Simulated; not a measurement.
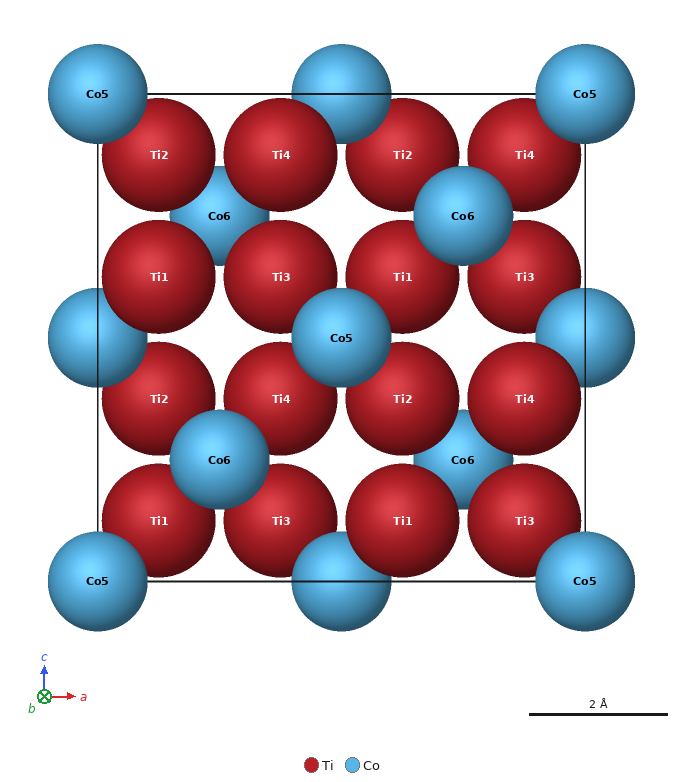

*The starting structure (spheres-only view of the cell 4 times as large as that of the calculation, set on its symmetry axes, along the b axis; atoms are numbered from 1 in the order of the input).*

# Ti₂Co: geometry relaxation (part 1 of 2)

- system: Ti₂Co (Fd-3m, 6 atoms in the cell)
- method: DFT, PBE, plane waves, PAW, spin-polarised

The structure derives from an entry of the Crystallography Open Database. Figures and captions count atoms from 1; the log counts them from 0 in places.

### Input file
```yaml
crystal:
  lattice:
    - [0.0, 3.5519776061, 3.5519776061]
    - [3.5519776061, 0.0, 3.5519776061]
    - [3.5519776061, 3.5519776061, 0.0]
  atoms:
    - { symbol: Ti, position: [0.625, 0.625, 0.625] }
    - { symbol: Ti, position: [0.125, 0.625, 0.625] }
    - { symbol: Ti, position: [0.625, 0.625, 0.125] }
    - { symbol: Ti, position: [0.625, 0.125, 0.625] }
    - { symbol: Co, position: [0.0, 0.0, 0.0], spin: 1.44 }
    - { symbol: Co, position: [0.25, 0.25, 0.25], spin: 1.44 }
basis:
  ecutwfc: 420
kpoints:
  mp_grid: { grid: [10, 10, 10] }
hamiltonian:
  xc: pbe
scf:
  occupations: { method: gaussian, width: 0.1 }
  lower_state_search: standard
output:
  forces: true
  eigenvalues: true
  stress: true
magnetization:
  spin_polarized: true
relax:
  adjacent_minimum: "off"
  f_tol: 0.01
  max_steps: 80
  cell: { stress_tol: 0.05 }
```

Machine: 1 thread of Intel Xeon (Granite Rapids), 192 GiB of memory available, shared host.

Run as:
```bash
dft run input.yaml --threads 1 --pin off --max-ram 2560MiB --backend cpu --events-out ev --progress --plain --runs-dir out
```

### Log
```
Engine: dft, x86_64-unknown-linux-gnu
Pseudopotentials: kind: paw
Pseudopotential: Ti, paw, valence charge 12, recommended cutoff 420 eV (normal), Ti.paw
Pseudopotential: Co, paw, valence charge 17, recommended cutoff 420 eV (normal), Co.paw
Functional definition: PBE
  parameter kappa = 0.804
  parameter beta = 0.06672455060314922
  exchange = pbe_x(kappa = kappa, mu = beta*pi^2/3)
  correlation = pbe_c(beta = beta)
Crystal: 6 atoms, lattice volume = 89.627 Å³
Basis set: ecut = 420 eV, 1807 PW (Γ), exchange–correlation on 72×72×72 points (8 copies of the dense FFT grid, shifted against one another)
Bands: 51, of which v1, the nominal top of the filled ones, is band 41 counted from 1 (40 counted from 0)
Symmetry: 48 space group operations
Space group: Fd-3m (ITA 227), of the structure as read, at distance tolerance 4.5e-5 Å
Magnetic group: BNS 227.128 (UNI 1630), of the structure as read, at distance tolerance 4.5e-5 Å
k-points: 47 of 1000
Non-local potential: Ti, projectors of the file, l = 0: 3, l = 1: 2, l = 2: 3, l = 3: 1
Non-local potential: Co, projectors of the file, l = 0: 3, l = 1: 2, l = 2: 3, l = 3: 1
PAW form: soft (Blöchl's): semilocal exchange-correlation on the pseudo side does not see the compensation charge
PAW one-centre angular grid: Ti, 590 points (default); XC on 64 Gauss nodes
PAW one-centre angular grid: Co, 590 points (default); XC on 64 Gauss nodes
Initial density: superposition of atomic densities (chi_scale 0.1, normalization cell)
Starting moments: Σ|m| = 2.88 μB on 2 of 6 sites
Initial wavefunctions: pseudopotential atomic-orbital guess
Functional: x = pbe(κ = 0.804, μ = 0.2195149727645171), c = pbe(β = 0.06672455060314922)
SCF iter   1: F=—  HF=-20250.024159 eV  |F-HF|=—  |Δ(HF+E_count)|=         —  Δρ=7.26e-2 (↑4.05e-2 ↓7.26e-2)  dr2=1.21e1  dr2_m=2.84e-1  M=2.786 μB ∫|m|=3.582 μB  β_m=0.30  ethr=3.10e-3  ⟨swp⟩=4.5  Hψ=15267  notcnv=0
Mixer restart at iter 1: flushing history
preconditioner: auto → Kerker (q_TF=auto, 2.688 Å⁻¹)  [metal: Δε(μ)=0.004 eV  Ē_g=3.228 eV  σ=0.100 eV  W_gap=0.02  n_scr=26 (ndim 8)  ℏωp=22.9 eV  f_vac=0.000  D(μ)=6.31/eV (n_scr^D=64)]
spin=Collinear: Kerker preconditioning applied to the charge; magnetization (m = ρ↑ − ρ↓) channel mixes plain (no charge-response kernel on spin).
SCF iter   2: F=—  HF=-20247.749237 eV  |F-HF|=—  |Δ(HF+E_count)|=    2.27e0  Δρ=2.64e-2 (↑2.64e-2 ↓2.12e-2)  dr2=1.76e0  dr2_m=2.04e-1  M=2.687 μB ∫|m|=3.647 μB  β_m=0.33  ethr=3.10e-3  ⟨swp⟩=2.6  Hψ=7806  notcnv=0  defer=252
SCF iter   3: F=—  HF=-20247.776248 eV  |F-HF|=—  |Δ(HF+E_count)|=   2.70e-2  Δρ=1.85e-2 (↑1.85e-2 ↓1.26e-2)  dr2=7.24e-1  dr2_m=7.69e-2  M=2.608 μB ∫|m|=3.696 μB  β_m=0.55  ethr=2.15e-3  ⟨swp⟩=2.1  Hψ=6055  notcnv=0  defer=261
SCF iter   4: F=—  HF=-20248.204919 eV  |F-HF|=—  |Δ(HF+E_count)|=   4.29e-1  Δρ=1.56e-2 (↑9.04e-3 ↓1.56e-2)  dr2=4.90e-1  dr2_m=1.24e-2  M=2.378 μB ∫|m|=3.687 μB  β_m=0.77  ethr=8.82e-4  ⟨swp⟩=2.9  Hψ=8026  notcnv=0  defer=259
SCF iter   5: F=—  HF=-20248.356862 eV  |F-HF|=—  |Δ(HF+E_count)|=   1.52e-1  Δρ=4.12e-3 (↑2.13e-3 ↓4.12e-3)  dr2=1.85e-2  dr2_m=5.88e-3  M=2.275 μB ∫|m|=3.554 μB  β_m=0.89  ethr=5.97e-4  ⟨swp⟩=2.2  Hψ=7400  notcnv=0  defer=263
SCF iter   6: F=—  HF=-20248.370941 eV  |F-HF|=—  |Δ(HF+E_count)|=         —  Δρ=5.85e-3 (↑5.85e-3 ↓4.62e-3)  dr2=1.81e-3  dr2_m=2.23e-2  M=2.152 μB ∫|m|=3.368 μB  β_m=0.89  ethr=2.25e-5  ⟨swp⟩=2.2  Hψ=7515  notcnv=0  defer=263
Mixer restart at iter 6: flushing history
SCF iter   7: F=—  HF=-20248.369956 eV  |F-HF|=—  |Δ(HF+E_count)|=   9.85e-4  Δρ=3.97e-3 (↑9.55e-4 ↓3.97e-3)  dr2=7.32e-3  dr2_m=4.91e-3  M=2.148 μB ∫|m|=3.302 μB  β_m=0.94  ethr=2.20e-6  ⟨swp⟩=2.0  Hψ=8861  notcnv=0  defer=263
SCF iter   8: F=—  HF=-20248.371250 eV  |F-HF|=—  |Δ(HF+E_count)|=   1.29e-3  Δρ=4.31e-3 (↑4.31e-3 ↓2.86e-3)  dr2=2.64e-2  dr2_m=4.91e-4  M=2.170 μB ∫|m|=3.287 μB  β_m=0.76  ethr=2.20e-6  ⟨swp⟩=2.5  Hψ=9520  notcnv=0  defer=275
SCF iter   9: F=—  HF=-20248.369714 eV  |F-HF|=—  |Δ(HF+E_count)|=   1.54e-3  Δρ=3.55e-4 (↑3.55e-4 ↓3.05e-4)  dr2=2.88e-5  dr2_m=7.55e-5  M=2.176 μB ∫|m|=3.256 μB  β_m=0.88  ethr=2.20e-6  ⟨swp⟩=2.0  Hψ=9300  notcnv=0  defer=269
SCF iter  10: F=—  HF=-20248.369843 eV  |F-HF|=—  |Δ(HF+E_count)|=   1.29e-4  Δρ=3.96e-4 (↑3.18e-4 ↓3.96e-4)  dr2=2.09e-4  dr2_m=5.07e-5  M=2.198 μB ∫|m|=3.256 μB  β_m=0.88  ethr=3.51e-8  ⟨swp⟩=2.0  Hψ=8960  notcnv=0  defer=269
SCF iter  11: F=—  HF=-20248.369928 eV  |F-HF|=—  |Δ(HF+E_count)|=   8.52e-5  Δρ=2.66e-4 (↑1.98e-4 ↓2.66e-4)  dr2=1.25e-5  dr2_m=4.21e-5  M=2.225 μB ∫|m|=3.257 μB  β_m=0.94  ethr=3.51e-8  ⟨swp⟩=2.1  Hψ=8785  notcnv=0  defer=269
SCF iter  12: F=—  HF=-20248.369966 eV  |F-HF|=—  |Δ(HF+E_count)|=   3.81e-5  Δρ=5.18e-4 (↑1.39e-4 ↓5.18e-4)  dr2=2.99e-4  dr2_m=3.39e-5  M=2.241 μB ∫|m|=3.253 μB  β_m=0.97  ethr=1.52e-8  ⟨swp⟩=2.1  Hψ=8775  notcnv=0  defer=269  recentre
SCF iter  13: F=—  HF=-20248.369999 eV  |F-HF|=—  |Δ(HF+E_count)|=   3.22e-5  Δρ=4.10e-5 (↑3.19e-5 ↓4.10e-5)  dr2=1.56e-7  dr2_m=1.04e-6  M=2.263 μB ∫|m|=3.255 μB  β_m=0.99  ethr=1.52e-8  ⟨swp⟩=2.5  Hψ=9537  notcnv=0  defer=270
SCF iter  14: F=—  HF=-20248.369999 eV  |F-HF|=—  |Δ(HF+E_count)|=   5.17e-7  Δρ=2.13e-5 (↑2.13e-5 ↓6.71e-6)  dr2=3.65e-7  dr2_m=1.23e-7  M=2.266 μB ∫|m|=3.257 μB  β_m=0.99  ethr=1.90e-10  ⟨swp⟩=2.0  Hψ=8780  notcnv=0  defer=270
SCF iter  15: F=—  HF=-20248.369999 eV  |F-HF|=—  |Δ(HF+E_count)|=   6.32e-8  Δρ=4.71e-6 (↑4.71e-6 ↓4.32e-6)  dr2=6.17e-8  dr2_m=2.43e-10  M=2.266 μB ∫|m|=3.257 μB  β_m=1.00  ethr=1.90e-10  ⟨swp⟩=2.0  Hψ=6457  notcnv=0  defer=270
SCF iter  16: F=-20248.369999 eV  HF=-20248.369999 eV  |F-HF|=1.65e-9  |Δ(HF+E_count)|=  2.11e-10  Δρ=1.43e-6 (↑3.78e-7 ↓1.43e-6)  dr2=1.92e-9  dr2_m=5.51e-10  M=2.266 μB ∫|m|=3.257 μB  ethr=7.53e-11  ⟨swp⟩=8.1  Hψ=17120  notcnv=0
SCF 1 converged in 16 iterations: F = -20248.369999 eV  dr2 = 1.92e-9
  greatest PAW one-centre occupation: 1.001 electrons in one spin orbital (limit 2), on the Co atom at site 5 (counted from 0), in its partial waves of l = 1
relax step   1: F+E_penalty+E_count = -20248.36999910 eV  Δ(F+E_penalty+E_count) = +0.000e0 eV  max|allowed force component| = 1.927e-18 eV/Å  Δτ_max = 0.0000 Å  P = +0.369 GPa  Ω = 89.627 Å³  (16 SCF iters, dr2 threshold 1.00e-7 eV, accepted)
Crystal: 6 atoms, lattice volume = 89.903 Å³
Initial density: handed on by an earlier stage of this run
Starting moments: Σ|m| = 2.88 μB on 2 of 6 sites; this step starts from the density that it was given
Initial wavefunctions: those handed on with the density
iter 1 solved again at ethr=3.22e-7 eV; its pass at ethr=3.10e-3 eV (dr2=2.64e-4 eV) is discarded
SCF iter   1: F=—  HF=-20248.370319 eV  |F-HF|=—  |Δ(HF+E_count)|=         —  Δρ=7.31e-4 (↑7.31e-4 ↓1.17e-4)  dr2=3.22e-4  dr2_m=1.37e-4  M=2.276 μB ∫|m|=3.271 μB  β_m=0.65  ethr=3.22e-7  ⟨swp⟩=2.2  Hψ=20968  notcnv=0
preconditioner: auto → Kerker (q_TF=auto, 2.111 Å⁻¹)  [metal: Δε(μ)=0.004 eV  Ē_g=3.171 eV  σ=0.100 eV  W_gap=0.02  n_scr=14 (ndim 8)  ℏωp=22.8 eV  f_vac=0.000  D(μ)=10.75/eV (n_scr^D=168)]
spin=Collinear: Kerker preconditioning applied to the charge; magnetization (m = ρ↑ − ρ↓) channel mixes plain (no charge-response kernel on spin).
SCF iter   2: F=—  HF=-20248.370241 eV  |F-HF|=—  |Δ(HF+E_count)|=   7.88e-5  Δρ=3.07e-4 (↑3.07e-4 ↓2.50e-4)  dr2=1.14e-4  dr2_m=8.32e-7  M=2.271 μB ∫|m|=3.268 μB  β_m=0.39  ethr=3.22e-7  ⟨swp⟩=2.0  Hψ=8744  notcnv=0
SCF iter   3: F=—  HF=-20248.370238 eV  |F-HF|=—  |Δ(HF+E_count)|=   2.64e-6  Δρ=1.53e-4 (↑1.52e-4 ↓1.53e-4)  dr2=5.67e-6  dr2_m=1.84e-5  M=2.275 μB ∫|m|=3.271 μB  β_m=0.63  ethr=1.39e-7  ⟨swp⟩=2.0  Hψ=8703  notcnv=0
SCF iter   4: F=—  HF=-20248.370244 eV  |F-HF|=—  |Δ(HF+E_count)|=   6.28e-6  Δρ=1.41e-4 (↑9.02e-5 ↓1.41e-4)  dr2=3.37e-6  dr2_m=1.09e-5  M=2.277 μB ∫|m|=3.275 μB  β_m=0.82  ethr=6.92e-9  ⟨swp⟩=2.0  Hψ=8716  notcnv=0
SCF iter   5: F=—  HF=-20248.370256 eV  |F-HF|=—  |Δ(HF+E_count)|=   1.18e-5  Δρ=1.52e-4 (↑1.52e-4 ↓1.06e-4)  dr2=4.11e-6  dr2_m=1.31e-5  M=2.279 μB ∫|m|=3.278 μB  β_m=0.24  ethr=4.11e-9  ⟨swp⟩=2.0  Hψ=8762  notcnv=0
SCF iter   6: F=—  HF=-20248.370256 eV  |F-HF|=—  |Δ(HF+E_count)|=   2.11e-7  Δρ=7.85e-5 (↑7.85e-5 ↓4.10e-5)  dr2=1.11e-6  dr2_m=2.82e-6  M=2.280 μB ∫|m|=3.280 μB  β_m=0.66  ethr=4.11e-9  ⟨swp⟩=2.0  Hψ=6485  notcnv=0
SCF iter   7: F=—  HF=-20248.370256 eV  |F-HF|=—  |Δ(HF+E_count)|=   3.17e-7  Δρ=1.06e-5 (↑1.06e-5 ↓9.44e-6)  dr2=9.07e-9  dr2_m=7.97e-8  M=2.280 μB ∫|m|=3.282 μB  β_m=0.83  ethr=1.35e-9  ⟨swp⟩=2.5  Hψ=8138  notcnv=0
SCF iter   8: F=—  HF=-20248.370256 eV  |F-HF|=—  |Δ(HF+E_count)|=   5.79e-8  Δρ=5.51e-6 (↑5.51e-6 ↓5.41e-6)  dr2=1.52e-9  dr2_m=2.42e-8  M=2.279 μB ∫|m|=3.282 μB  β_m=0.91  ethr=1.11e-11  ⟨swp⟩=2.5  Hψ=8831  notcnv=0
SCF iter   9: F=—  HF=-20248.370256 eV  |F-HF|=—  |Δ(HF+E_count)|=   6.88e-8  Δρ=2.98e-6 (↑2.63e-6 ↓2.98e-6)  dr2=1.07e-9  dr2_m=6.24e-9  M=2.278 μB ∫|m|=3.282 μB  β_m=0.96  ethr=1.85e-12  ⟨swp⟩=3.0  Hψ=10369  notcnv=0
SCF iter  10: F=—  HF=-20248.370256 eV  |F-HF|=—  |Δ(HF+E_count)|=   1.41e-8  Δρ=2.24e-6 (↑5.35e-7 ↓2.24e-6)  dr2=7.99e-9  dr2_m=6.80e-10  M=2.278 μB ∫|m|=3.281 μB  β_m=0.98  ethr=1.30e-12  ⟨swp⟩=3.0  Hψ=10269  notcnv=0
SCF iter  11: F=-20248.370256 eV  HF=-20248.370256 eV  |F-HF|=2.19e-7  |Δ(HF+E_count)|=   1.95e-8  Δρ=1.34e-5 (↑2.09e-6 ↓1.34e-5)  dr2=2.48e-7  dr2_m=2.89e-8  M=2.278 μB ∫|m|=3.282 μB  ethr=1.30e-12  ⟨swp⟩=1.0  Hψ=15057  notcnv=0
SCF 2 converged in 11 iterations: F = -20248.370256 eV  dr2 = 2.48e-7
relax step   2: F+E_penalty+E_count = -20248.37025577 eV  Δ(F+E_penalty+E_count) = -2.567e-4 eV  max|allowed force component| = 2.139e-17 eV/Å  Δτ_max = 0.0000 Å  P = +0.051 GPa  Ω = 89.903 Å³  energy of the carried Pulay correction = -1.051e-4 eV  (11 SCF iters, dr2 threshold 3.40e-7 eV, accepted)
Crystal: 6 atoms, lattice volume = 89.947 Å³
iter 1 solved again at ethr=8.25e-9 eV; its pass at ethr=3.10e-3 eV (dr2=6.76e-6 eV) is discarded
SCF iter   1: F=—  HF=-20248.370248 eV  |F-HF|=—  |Δ(HF+E_count)|=         —  Δρ=1.19e-4 (↑1.19e-4 ↓1.98e-5)  dr2=8.33e-6  dr2_m=3.71e-6  M=2.279 μB ∫|m|=3.284 μB  β_m=0.65  ethr=8.25e-9  ⟨swp⟩=2.2  Hψ=20682  notcnv=0
spin=Collinear: Kerker preconditioning applied to the charge; magnetization (m = ρ↑ − ρ↓) channel mixes plain (no charge-response kernel on spin).
SCF iter   2: F=—  HF=-20248.370246 eV  |F-HF|=—  |Δ(HF+E_count)|=   2.18e-6  Δρ=5.00e-5 (↑5.00e-5 ↓4.09e-5)  dr2=3.05e-6  dr2_m=2.04e-8  M=2.278 μB ∫|m|=3.283 μB  β_m=0.39  ethr=8.25e-9  ⟨swp⟩=2.0  Hψ=8744  notcnv=0
SCF iter   3: F=—  HF=-20248.370246 eV  |F-HF|=—  |Δ(HF+E_count)|=   2.88e-8  Δρ=2.54e-5 (↑2.50e-5 ↓2.54e-5)  dr2=1.32e-7  dr2_m=5.02e-7  M=2.279 μB ∫|m|=3.284 μB  β_m=0.64  ethr=3.72e-9  ⟨swp⟩=2.0  Hψ=8701  notcnv=0
SCF iter   4: F=—  HF=-20248.370246 eV  |F-HF|=—  |Δ(HF+E_count)|=   1.91e-7  Δρ=2.30e-5 (↑1.68e-5 ↓2.30e-5)  dr2=6.27e-8  dr2_m=3.25e-7  M=2.279 μB ∫|m|=3.284 μB  β_m=0.82  ethr=1.60e-10  ⟨swp⟩=2.0  Hψ=8702  notcnv=0
SCF iter   5: F=—  HF=-20248.370247 eV  |F-HF|=—  |Δ(HF+E_count)|=   3.30e-7  Δρ=2.52e-5 (↑2.52e-5 ↓1.71e-5)  dr2=1.15e-7  dr2_m=3.51e-7  M=2.280 μB ∫|m|=3.285 μB  β_m=0.79  ethr=7.65e-11  ⟨swp⟩=2.1  Hψ=8778  notcnv=0
SCF iter   6: F=—  HF=-20248.370246 eV  |F-HF|=—  |Δ(HF+E_count)|=   3.90e-7  Δρ=2.01e-5 (↑1.86e-5 ↓2.01e-5)  dr2=8.98e-7  dr2_m=4.41e-9  M=2.280 μB ∫|m|=3.286 μB  β_m=0.83  ethr=7.65e-11  ⟨swp⟩=3.0  Hψ=10340  notcnv=0
SCF iter   7: F=—  HF=-20248.370247 eV  |F-HF|=—  |Δ(HF+E_count)|=   3.79e-7  Δρ=2.04e-6 (↑2.04e-6 ↓1.21e-6)  dr2=3.66e-9  dr2_m=1.23e-9  M=2.280 μB ∫|m|=3.285 μB  β_m=0.91  ethr=7.65e-11  ⟨swp⟩=3.0  Hψ=10207  notcnv=0
SCF iter   8: F=-20248.370247 eV  HF=-20248.370247 eV  |F-HF|=1.64e-10  |Δ(HF+E_count)|=   3.82e-9  Δρ=1.11e-6 (↑7.75e-7 ↓1.11e-6)  dr2=6.07e-10  dr2_m=5.84e-10  M=2.280 μB ∫|m|=3.285 μB  ethr=4.46e-12  ⟨swp⟩=2.0  Hψ=15822  notcnv=0
SCF 3 converged in 8 iterations: F = -20248.370247 eV  dr2 = 6.07e-10
relax step   3: F+E_penalty+E_count = -20248.37024659 eV  Δ(F+E_penalty+E_count) = +9.183e-6 eV  max|allowed force component| = 2.862e-17 eV/Å  Δτ_max = 0.0000 Å  P = +0.002 GPa  Ω = 89.947 Å³  energy of the carried Pulay correction = -1.221e-4 eV  (8 SCF iters, dr2 threshold 6.58e-9 eV, accepted)
Initial wavefunctions: pseudopotential atomic-orbital guess (no wavefunctions were taken with the density)
iter 1 solved again at ethr=1.53e-7 eV; its pass at ethr=3.10e-3 eV (dr2=1.26e-4 eV) is discarded
```

The run behind this (6 atoms in its input) needed 81 s on one thread of Intel Xeon 6975P-C (Granite Rapids). The machine was shared, so the time is rough. The program was a development build.
